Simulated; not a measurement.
# How the atoms sit in Cu₂S

Cu₂S in the orthorhombic space group Imm2; a = 3.648 Å, b = 6.120 Å and c = 3.778 Å. This is the relaxed structure, by PBEsol with D4 dispersion.

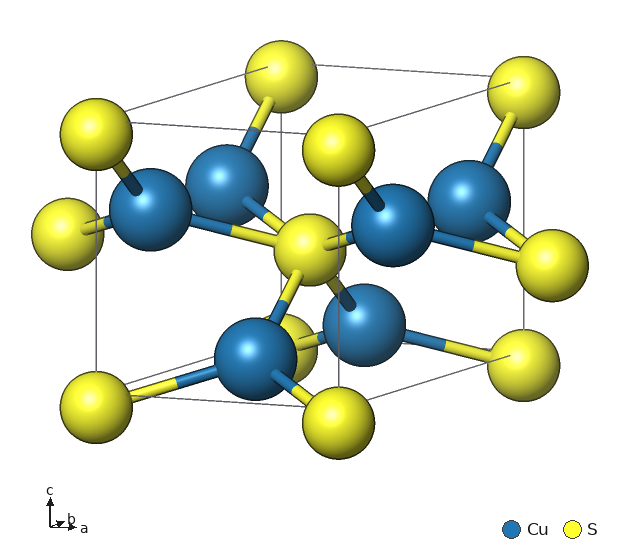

The frame is the conventional cell. Atoms beyond the cell are drawn where they complete the neighbours of those inside.

## Exercises

1. How many S atoms surround each Cu, and how far away?
2. And seen from S: to which atoms is it bound?
3. Which formula do these two numbers give?

## Answers

1. Three S, 2.21–2.30 Å away.
2. To six Cu.
3. Each Cu has 3 bonds to S and each S has 6 to Cu, so there are 3/6 S for each Cu: Cu₂S.

The run says nothing on whether this crystal structure is the stable one.

Measured cost: 2.7 min on 2 threads of Intel Xeon Platinum 8488C (Sapphire Rapids), shared host (cell relaxation, PBEsol+D4, Cu2S, 3 atoms, k-mesh 14×14×14, cutoff 420 eV).
